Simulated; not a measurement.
# Li₂− (doublet): r2SCAN, PBE0 over a scan of the distance Li1–Li2, aug-cc-pVTZ

How well do these functionals follow the top wave-function level for Li₂− (doublet) over a scan of the distance Li1–Li2?

Computed with an electronic-structure code, Gaussian basis. Level: aug-cc-pVTZ, all electrons in the functionals.

Plan: r2SCAN, PBE0, at 2.502 Å; 2.737 Å; 3.118 Å; 3.507 Å; 3.779 Å; 4.202 Å; 5.060 Å; 5.879 Å; 6.833 Å; 8.365 Å; 10.580 Å.

44 further runs of the same task are left out: 27 for a known fault of the program, 16 that didn't finish, 1 set aside as unsound or not needed.

### 1 What is computed

The geometry derives from a PBE0/def2-TZVPD stationary point (not a proven minimum). One bond is set to the value named and the two fragments are kept rigid.

2 atoms, charge -1, spin multiplicity 2.

Atoms are counted from 1 here; the program's logs count them from 0.

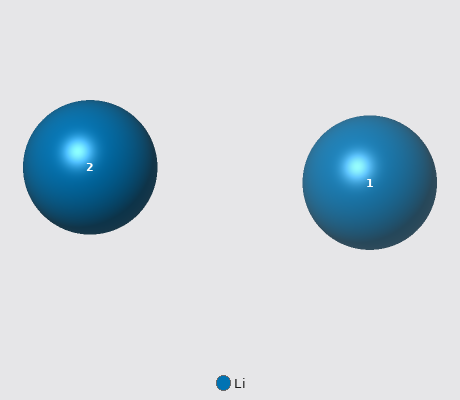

The structure; lithium blue; atoms are numbered from 1 in the order of the file.

No dispersion term is added.

The geometry shown and the zero of energy belong to the point 3.118 Å. The yardstick, FCI, and other wave-function levels (R restricted, U unrestricted, valence and pair active spaces) come from earlier runs.

### 2 r2SCAN, 2.502 Å

in.yaml reads:

```yaml
crystal:
  periodic: [false, false, false]
  atoms:
    - {symbol: Li, position_ang: [0.000000, 0.000000, 0.000000]}
    - {symbol: Li, position_ang: [0.000000, 0.000000, 2.502000]}
basis:
  gaussian: {orbitals: aug-cc-pVTZ}
total_charge: -1
magnetization: {spin_polarized: true, initial_magnetization: 1}
hamiltonian: {xc: {name: r2SCAN}}
output: {forces: true}
```

Launch:

```console
$ dft run in.yaml --threads 1 --pin off --events-out ev --progress --plain --max-ram 2393MiB
```

The log of the run:

```text
Functional definition: r2SCAN
  name "r2SCAN"
  cite "Furness, Kaplan, Ning, Perdew & Sun, J. Phys. Chem. Lett. 11, 8208 (2020) doi:10.1021/acs.jpclett.0c02405"
  cite "Furness, Kaplan, Ning, Perdew & Sun, J. Phys. Chem. Lett. 11, 9248 (2020) doi:10.1021/acs.jpclett.0c03077"
  parent r2scan
  parameter k0 = 0.174
  parameter k1 = 0.065
  parameter a1 = 4.9479
  exchange = r2scan_x(k0 = k0, k1 = k1, a1 = a1)
  correlation = r2scan_c
308 factors; their error is unknown
mean field evaluation 1: about -408.1431 eV, gradient 9.9e-1 eV
mean field evaluation 2: about -408.2266 eV, gradient 4.6e-1 eV
mean field evaluation 4: about -408.2518 eV, gradient 2.2e-1 eV
mean field evaluation 8: about -408.2140 eV, gradient 1.6e-2 eV
mean field evaluation 16: about -408.2140 eV, gradient 1.1e-4 eV
mean field evaluation 32: about -402.7521 eV, gradient 5.5e0 eV
mean field evaluation 64: about -407.3507 eV, gradient 6.3e-2 eV
mean field evaluation 96: about -407.9887 eV, gradient 1.8e0 eV
mean field evaluation 128: about -408.1303 eV, gradient 1.4e0 eV
mean field evaluation 160: about -407.7394 eV, gradient 2.3e0 eV
mean field -408.21404457 eV, -15.0015894407 hartree, gradient 7.4e-6 eV, S^2 0.880621; 14 other end points of the search recorded, 0 dependent functions left out
the calculation of the forces begins
reference -408.21440123 eV, -15.0016025474 hartree; 4, 3 occupied and 88, 89 virtual orbitals, 308 factors
Total energy: -408.21440123 eV, -15.0016025474 hartree
Atom 0 at     0.000000     0.000000     0.000000 Å, force     0.000000    -0.000000    -0.786832 eV/Å
Atom 1 at     0.000000     0.000000     2.502000 Å, force    -0.000000     0.000000     0.786832 eV/Å
Dipole moment:    -0.000000     0.000000    -0.000000 e Å
```

Wall time 43 s (1 thread of Arm Neoverse V1, shared host).

From the report: ⟨S²⟩ of the determinant 0.881 (pure doublet: 0.75).

### 3 r2SCAN, 2.737 Å

in.yaml: that of step 2 with these lines changed.

```diff
@@ -4,3 +4,3 @@
     - {symbol: Li, position_ang: [0.000000, 0.000000, 0.000000]}
-    - {symbol: Li, position_ang: [0.000000, 0.000000, 2.502000]}
+    - {symbol: Li, position_ang: [0.000000, 0.000000, 2.737000]}
 basis:
```

Same command.

The log of the run, cut to the lines that bear on the results:

```text
Functional definition: r2SCAN
  name "r2SCAN"
  cite "Furness, Kaplan, Ning, Perdew & Sun, J. Phys. Chem. Lett. 11, 8208 (2020) doi:10.1021/acs.jpclett.0c02405"
  cite "Furness, Kaplan, Ning, Perdew & Sun, J. Phys. Chem. Lett. 11, 9248 (2020) doi:10.1021/acs.jpclett.0c03077"
  parent r2scan
[...]
308 factors; their error is unknown
[...]
mean field -408.34656380 eV, -15.0064594324 hartree, gradient 6.5e-6 eV, S^2 0.900857; 11 other end points of the search recorded, 0 dependent functions left out
[...]
reference -408.34684468 eV, -15.0064697546 hartree; 4, 3 occupied and 88, 89 virtual orbitals, 308 factors
Total energy: -408.34684468 eV, -15.0064697546 hartree
Atom 0 at     0.000000     0.000000     0.000000 Å, force     0.000000    -0.000000    -0.372556 eV/Å
Atom 1 at     0.000000     0.000000     2.737000 Å, force    -0.000000     0.000000     0.372556 eV/Å
Dipole moment:    -0.000000     0.000000    -0.000000 e Å
```

Run time: 46 s. Hardware: 1 thread of Arm Neoverse V1, shared host.

From the report: ⟨S²⟩ of the determinant 0.901 (pure doublet: 0.75).

### 4 r2SCAN, 3.118 Å

in.yaml: that of step 3 with these lines changed.

```diff
@@ -4,3 +4,3 @@
     - {symbol: Li, position_ang: [0.000000, 0.000000, 0.000000]}
-    - {symbol: Li, position_ang: [0.000000, 0.000000, 2.737000]}
+    - {symbol: Li, position_ang: [0.000000, 0.000000, 3.117600]}
 basis:
```

Same command.

The log of the run, cut to the lines that bear on the results:

```text
Functional definition: r2SCAN
  name "r2SCAN"
  cite "Furness, Kaplan, Ning, Perdew & Sun, J. Phys. Chem. Lett. 11, 8208 (2020) doi:10.1021/acs.jpclett.0c02405"
  cite "Furness, Kaplan, Ning, Perdew & Sun, J. Phys. Chem. Lett. 11, 9248 (2020) doi:10.1021/acs.jpclett.0c03077"
  parent r2scan
[...]
308 factors; their error is unknown
[...]
mean field -408.40983523 eV, -15.0087846147 hartree, gradient 6.5e-6 eV, S^2 0.932047; 15 other end points of the search recorded, 0 dependent functions left out
[...]
reference -408.41006347 eV, -15.0087930024 hartree; 4, 3 occupied and 88, 89 virtual orbitals, 308 factors
Total energy: -408.41006347 eV, -15.0087930024 hartree
Atom 0 at     0.000000     0.000000     0.000000 Å, force    -0.000000     0.000000    -0.008196 eV/Å
Atom 1 at     0.000000     0.000000     3.117600 Å, force     0.000000    -0.000000     0.008196 eV/Å
Dipole moment:    -0.000000     0.000000    -0.000000 e Å
```

Run time: 42 s. Hardware: 1 thread of Arm Neoverse V1, shared host.

From the report: ⟨S²⟩ of the determinant 0.932 (pure doublet: 0.75).

### 5 r2SCAN, 3.507 Å

in.yaml reads:

```yaml
crystal:
  periodic: [false, false, false]
  atoms:
    - {symbol: Li, position_ang: [0.000000, 0.000000, 0.000000]}
    - {symbol: Li, position_ang: [0.000000, 0.000000, 3.507000]}
basis:
  gaussian: {orbitals: aug-cc-pVTZ}
total_charge: -1
magnetization: {spin_polarized: true, initial_magnetization: 1}
hamiltonian: {xc: {name: r2SCAN}}
```

Same command.

The log of the run, cut to the lines that bear on the results:

```text
Functional definition: r2SCAN
  name "r2SCAN"
  cite "Furness, Kaplan, Ning, Perdew & Sun, J. Phys. Chem. Lett. 11, 8208 (2020) doi:10.1021/acs.jpclett.0c02405"
  cite "Furness, Kaplan, Ning, Perdew & Sun, J. Phys. Chem. Lett. 11, 9248 (2020) doi:10.1021/acs.jpclett.0c03077"
  parent r2scan
[...]
308 factors; their error is unknown
[...]
mean field -408.37748518 eV, -15.0075957722 hartree, gradient 7.8e-6 eV, S^2 0.960274; 16 other end points of the search recorded, 0 dependent functions left out
reference -408.37770531 eV, -15.0076038618 hartree; 4, 3 occupied and 88, 89 virtual orbitals, 308 factors
Total energy: -408.37770531 eV, -15.0076038618 hartree
```

Run time: 43 s. Hardware: 1 thread of Arm Neoverse V1, shared host.

From the report: ⟨S²⟩ of the determinant 0.960 (pure doublet: 0.75).

From 3.118 Å: +0.032 eV.

### 6 r2SCAN, 3.779 Å

in.yaml: that of step 5 with these lines changed.

```diff
@@ -4,3 +4,3 @@
     - {symbol: Li, position_ang: [0.000000, 0.000000, 0.000000]}
-    - {symbol: Li, position_ang: [0.000000, 0.000000, 3.507000]}
+    - {symbol: Li, position_ang: [0.000000, 0.000000, 3.779000]}
 basis:
```

The command is unchanged.

The log of the run, cut to the lines that bear on the results:

```text
Functional definition: r2SCAN
  name "r2SCAN"
  cite "Furness, Kaplan, Ning, Perdew & Sun, J. Phys. Chem. Lett. 11, 8208 (2020) doi:10.1021/acs.jpclett.0c02405"
  cite "Furness, Kaplan, Ning, Perdew & Sun, J. Phys. Chem. Lett. 11, 9248 (2020) doi:10.1021/acs.jpclett.0c03077"
  parent r2scan
[...]
308 factors; their error is unknown
[...]
mean field -408.32989025 eV, -15.0058466907 hartree, gradient 1.0e-5 eV, S^2 0.978356; 13 other end points of the search recorded, 0 dependent functions left out
reference -408.33011838 eV, -15.0058550744 hartree; 4, 3 occupied and 88, 89 virtual orbitals, 308 factors
Total energy: -408.33011838 eV, -15.0058550744 hartree
```

Run time: 36 s. Hardware: 1 thread of Arm Neoverse V1, shared host.

From the report: ⟨S²⟩ of the determinant 0.978 (pure doublet: 0.75).

From 3.118 Å: +0.080 eV.

### 7 r2SCAN, 4.202 Å

in.yaml: that of step 6 with these lines changed.

```diff
@@ -4,3 +4,3 @@
     - {symbol: Li, position_ang: [0.000000, 0.000000, 0.000000]}
-    - {symbol: Li, position_ang: [0.000000, 0.000000, 3.779000]}
+    - {symbol: Li, position_ang: [0.000000, 0.000000, 4.202000]}
 basis:
```

Launched as before.

The log of the run, cut to the lines that bear on the results:

```text
Functional definition: r2SCAN
  name "r2SCAN"
  cite "Furness, Kaplan, Ning, Perdew & Sun, J. Phys. Chem. Lett. 11, 8208 (2020) doi:10.1021/acs.jpclett.0c02405"
  cite "Furness, Kaplan, Ning, Perdew & Sun, J. Phys. Chem. Lett. 11, 9248 (2020) doi:10.1021/acs.jpclett.0c03077"
  parent r2scan
[...]
308 factors; their error is unknown
[...]
mean field -408.24392733 eV, -15.0026876118 hartree, gradient 1.3e-5 eV, S^2 1.004859; 9 other end points of the search recorded, 0 dependent functions left out
reference -408.24417173 eV, -15.0026965932 hartree; 4, 3 occupied and 88, 89 virtual orbitals, 308 factors
Total energy: -408.24417173 eV, -15.0026965932 hartree
```

It took 19 s on 1 thread of Arm Neoverse V1, shared host.

From the report: ⟨S²⟩ of the determinant 1.005 (pure doublet: 0.75).

From 3.118 Å: +0.166 eV.

### 8 r2SCAN, 5.060 Å

in.yaml: that of step 7 with these lines changed.

```diff
@@ -4,3 +4,3 @@
     - {symbol: Li, position_ang: [0.000000, 0.000000, 0.000000]}
-    - {symbol: Li, position_ang: [0.000000, 0.000000, 4.202000]}
+    - {symbol: Li, position_ang: [0.000000, 0.000000, 5.060000]}
 basis:
```

Same command.

The log of the run, cut to the lines that bear on the results:

```text
Functional definition: r2SCAN
  name "r2SCAN"
  cite "Furness, Kaplan, Ning, Perdew & Sun, J. Phys. Chem. Lett. 11, 8208 (2020) doi:10.1021/acs.jpclett.0c02405"
  cite "Furness, Kaplan, Ning, Perdew & Sun, J. Phys. Chem. Lett. 11, 9248 (2020) doi:10.1021/acs.jpclett.0c03077"
  parent r2scan
[...]
308 factors; their error is unknown
[...]
mean field -408.08505933 eV, -14.9968493203 hartree, gradient 7.8e-6 eV, S^2 1.017805; 13 other end points of the search recorded, 0 dependent functions left out
reference -408.08534324 eV, -14.9968597539 hartree; 4, 3 occupied and 88, 89 virtual orbitals, 308 factors
Total energy: -408.08534324 eV, -14.9968597539 hartree
```

Run time: 28 s. Hardware: 1 thread of Arm Neoverse V1, shared host.

From the report: ⟨S²⟩ of the determinant 1.018 (pure doublet: 0.75).

From 3.118 Å: +0.325 eV.

### 9 r2SCAN, 5.879 Å

in.yaml: that of step 8 with these lines changed.

```diff
@@ -4,3 +4,3 @@
     - {symbol: Li, position_ang: [0.000000, 0.000000, 0.000000]}
-    - {symbol: Li, position_ang: [0.000000, 0.000000, 5.060000]}
+    - {symbol: Li, position_ang: [0.000000, 0.000000, 5.879000]}
 basis:
```

Same command.

The log of the run, cut to the lines that bear on the results:

```text
Functional definition: r2SCAN
  name "r2SCAN"
  cite "Furness, Kaplan, Ning, Perdew & Sun, J. Phys. Chem. Lett. 11, 8208 (2020) doi:10.1021/acs.jpclett.0c02405"
  cite "Furness, Kaplan, Ning, Perdew & Sun, J. Phys. Chem. Lett. 11, 9248 (2020) doi:10.1021/acs.jpclett.0c03077"
  parent r2scan
[...]
308 factors; their error is unknown
[...]
mean field -407.97538519 eV, -14.9928188701 hartree, gradient 1.3e-5 eV, S^2 1.001303; 14 other end points of the search recorded, 0 dependent functions left out
reference -407.97571469 eV, -14.9928309789 hartree; 4, 3 occupied and 88, 89 virtual orbitals, 308 factors
Total energy: -407.97571469 eV, -14.9928309789 hartree
```

Run time: 31 s. Hardware: 1 thread of Arm Neoverse V1, shared host.

From the report: ⟨S²⟩ of the determinant 1.001 (pure doublet: 0.75).

From 3.118 Å: +0.434 eV.

### 10 r2SCAN, 6.833 Å

in.yaml: that of step 9 with these lines changed.

```diff
@@ -4,3 +4,3 @@
     - {symbol: Li, position_ang: [0.000000, 0.000000, 0.000000]}
-    - {symbol: Li, position_ang: [0.000000, 0.000000, 5.879000]}
+    - {symbol: Li, position_ang: [0.000000, 0.000000, 6.833000]}
 basis:
```

Launched as before.

The log of the run, cut to the lines that bear on the results:

```text
Functional definition: r2SCAN
  name "r2SCAN"
  cite "Furness, Kaplan, Ning, Perdew & Sun, J. Phys. Chem. Lett. 11, 8208 (2020) doi:10.1021/acs.jpclett.0c02405"
  cite "Furness, Kaplan, Ning, Perdew & Sun, J. Phys. Chem. Lett. 11, 9248 (2020) doi:10.1021/acs.jpclett.0c03077"
  parent r2scan
[...]
308 factors; their error is unknown
[...]
mean field -407.89760383 eV, -14.9899604579 hartree, gradient 8.0e-6 eV, S^2 0.968843; 11 other end points of the search recorded, 0 dependent functions left out
reference -407.89797498 eV, -14.9899740974 hartree; 4, 3 occupied and 88, 89 virtual orbitals, 308 factors
Total energy: -407.89797498 eV, -14.9899740974 hartree
```

It took 35 s on 1 thread of Arm Neoverse V1, shared host.

From the report: ⟨S²⟩ of the determinant 0.969 (pure doublet: 0.75).

From 3.118 Å: +0.512 eV.

### 11 r2SCAN, 8.365 Å

in.yaml: that of step 10 with these lines changed.

```diff
@@ -4,3 +4,3 @@
     - {symbol: Li, position_ang: [0.000000, 0.000000, 0.000000]}
-    - {symbol: Li, position_ang: [0.000000, 0.000000, 6.833000]}
+    - {symbol: Li, position_ang: [0.000000, 0.000000, 8.365000]}
 basis:
```

Launched as before.

The log of the run, cut to the lines that bear on the results:

```text
Functional definition: r2SCAN
  name "r2SCAN"
  cite "Furness, Kaplan, Ning, Perdew & Sun, J. Phys. Chem. Lett. 11, 8208 (2020) doi:10.1021/acs.jpclett.0c02405"
  cite "Furness, Kaplan, Ning, Perdew & Sun, J. Phys. Chem. Lett. 11, 9248 (2020) doi:10.1021/acs.jpclett.0c03077"
  parent r2scan
[...]
308 factors; their error is unknown
[...]
mean field -407.85140785 eV, -14.9882627867 hartree, gradient 2.0e-6 eV, S^2 0.909326; 12 other end points of the search recorded, 0 dependent functions left out
reference -407.85181229 eV, -14.9882776496 hartree; 4, 3 occupied and 88, 89 virtual orbitals, 308 factors
Total energy: -407.85181229 eV, -14.9882776496 hartree
```

Run time: 34 s. Hardware: 1 thread of Arm Neoverse V1, shared host.

From the report: ⟨S²⟩ of the determinant 0.909 (pure doublet: 0.75).

From 3.118 Å: +0.558 eV.

### 12 r2SCAN, 10.580 Å

in.yaml: that of step 11 with these lines changed.

```diff
@@ -4,3 +4,3 @@
     - {symbol: Li, position_ang: [0.000000, 0.000000, 0.000000]}
-    - {symbol: Li, position_ang: [0.000000, 0.000000, 8.365000]}
+    - {symbol: Li, position_ang: [0.000000, 0.000000, 10.580000]}
 basis:
```

Same command.

The log of the run, cut to the lines that bear on the results:

```text
Functional definition: r2SCAN
  name "r2SCAN"
  cite "Furness, Kaplan, Ning, Perdew & Sun, J. Phys. Chem. Lett. 11, 8208 (2020) doi:10.1021/acs.jpclett.0c02405"
  cite "Furness, Kaplan, Ning, Perdew & Sun, J. Phys. Chem. Lett. 11, 9248 (2020) doi:10.1021/acs.jpclett.0c03077"
  parent r2scan
[...]
308 factors; their error is unknown
[...]
mean field -407.86753547 eV, -14.9888554658 hartree, gradient 6.9e-6 eV, S^2 0.821339; 13 other end points of the search recorded, 0 dependent functions left out
reference -407.86797046 eV, -14.9888714517 hartree; 4, 3 occupied and 88, 89 virtual orbitals, 308 factors
Total energy: -407.86797046 eV, -14.9888714517 hartree
```

Run time: 34 s. Hardware: 1 thread of Arm Neoverse V1, shared host.

From the report: ⟨S²⟩ of the determinant 0.821 (pure doublet: 0.75).

From 3.118 Å: +0.542 eV.

### 13 PBE0, 2.502 Å

in.yaml reads:

```yaml
crystal:
  periodic: [false, false, false]
  atoms:
    - {symbol: Li, position_ang: [0.000000, 0.000000, 0.000000]}
    - {symbol: Li, position_ang: [0.000000, 0.000000, 2.502000]}
basis:
  gaussian: {orbitals: aug-cc-pVTZ}
total_charge: -1
magnetization: {spin_polarized: true, initial_magnetization: 1}
hamiltonian: {xc: {name: PBE0}}
output: {forces: true, orbitals: {seedname: orbitals}}
```

Same command.

The log of the run, cut to the lines that bear on the results:

```text
Functional definition: PBE0
  name "PBE0"
  cite "Adamo & Barone, J. Chem. Phys. 110, 6158 (1999) doi:10.1063/1.478522"
  cite "Perdew, Burke & Ernzerhof, Phys. Rev. Lett. 77, 3865 (1996) doi:10.1103/PhysRevLett.77.3865"
  parent pbe
[...]
308 factors; their error is unknown
[...]
mean field -407.55328481 eV, -14.9773069671 hartree, gradient 1.6e-5 eV, S^2 0.843063; 16 other end points of the search recorded, 0 dependent functions left out
[...]
reference -407.55331731 eV, -14.9773081617 hartree; 4, 3 occupied and 88, 89 virtual orbitals, 308 factors
Total energy: -407.55331731 eV, -14.9773081617 hartree
Atom 0 at     0.000000     0.000000     0.000000 Å, force    -0.000000    -0.000000    -0.732400 eV/Å
Atom 1 at     0.000000     0.000000     2.502000 Å, force     0.000000     0.000000     0.732400 eV/Å
Dipole moment:    -0.000000     0.000000    -0.000000 e Å
```

Run time: 18 s. Hardware: 1 thread of Arm Neoverse V1, shared host.

From the report: ⟨S²⟩ of the determinant 0.843 (pure doublet: 0.75).

### 14 PBE0, 2.737 Å

in.yaml: that of step 13 with these lines changed.

```diff
@@ -4,3 +4,3 @@
     - {symbol: Li, position_ang: [0.000000, 0.000000, 0.000000]}
-    - {symbol: Li, position_ang: [0.000000, 0.000000, 2.502000]}
+    - {symbol: Li, position_ang: [0.000000, 0.000000, 2.737000]}
 basis:
```

Launched as before.

The log of the run, cut to the lines that bear on the results:

```text
Functional definition: PBE0
  name "PBE0"
  cite "Adamo & Barone, J. Chem. Phys. 110, 6158 (1999) doi:10.1063/1.478522"
  cite "Perdew, Burke & Ernzerhof, Phys. Rev. Lett. 77, 3865 (1996) doi:10.1103/PhysRevLett.77.3865"
  parent pbe
[...]
308 factors; their error is unknown
[...]
mean field -407.67418610 eV, -14.9817500076 hartree, gradient 1.7e-5 eV, S^2 0.859741; 15 other end points of the search recorded, 0 dependent functions left out
[...]
reference -407.67422043 eV, -14.9817512692 hartree; 4, 3 occupied and 88, 89 virtual orbitals, 308 factors
Total energy: -407.67422043 eV, -14.9817512692 hartree
Atom 0 at     0.000000     0.000000     0.000000 Å, force    -0.000000     0.000000    -0.327862 eV/Å
Atom 1 at     0.000000     0.000000     2.737000 Å, force     0.000000    -0.000000     0.327862 eV/Å
Dipole moment:    -0.000000     0.000000    -0.000000 e Å
```

Wall time 14 s (1 thread of Arm Neoverse V1, shared host).

From the report: ⟨S²⟩ of the determinant 0.860 (pure doublet: 0.75).

(Continued in part 2 of 2.)
